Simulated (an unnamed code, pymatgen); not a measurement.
# Lattice constants of SiP₂: measured and computed

SiP₂, cubic, space group Pa3̄ (No. 205), a = 5.691 Å, as measured (Zeitschrift fuer Kristallographie 167, 1 (1984)). The cell and the atoms were relaxed at zero pressure with three functionals in the unnamed code.

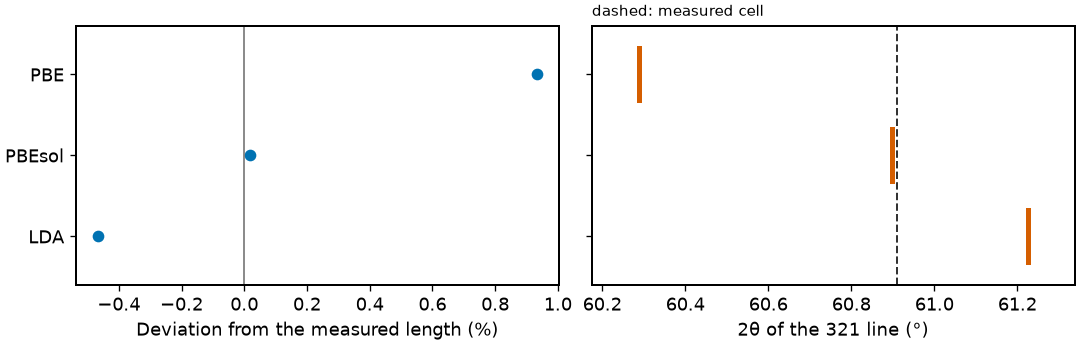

PBEsol comes closest to the measured volume (+0.1 %); LDA gives the smallest cell (−1.4 %) and PBE the largest (+2.8 %). LDA, PBEsol and PBE follow in their usual order: LDA binds most strongly, PBE least. In a powder pattern that matters: with Cu Kα radiation (1.5418 Å) the (321) line stands at 60.91° for the measured cell and between 60.29° and 61.23° for the computed ones, a smaller cell giving the larger angle. The computed cells leave out thermal expansion and zero-point motion, which usually make a real cell slightly larger; the temperature of the measurement isn't recorded.

| functional | a (Å) | volume (%) |
| --- | --- | --- |
| measured | 5.691 |  |
| LDA | 5.664 | −1.4 |
| PBEsol | 5.692 | +0.1 |
| PBE | 5.744 | +2.8 |

Run times and hardware (SiP2), all on 4 threads of Arm Neoverse V2, shared host:

| program | run | level | atoms | k-mesh | cutoff | wall time |
| --- | --- | --- | --- | --- | --- | --- |
| pymatgen | X-ray powder pattern | – | – | – | – | 1.4 s |
| unnamed code | cell relaxation | PBEsol | 12 | 6×6×6 | 420 eV | 7 s |
| unnamed code | cell relaxation | LDA | 12 | 6×6×6 | 420 eV | 7 s |
| unnamed code | cell relaxation | PBE | 12 | 6×6×6 | 420 eV | 8.8 s |
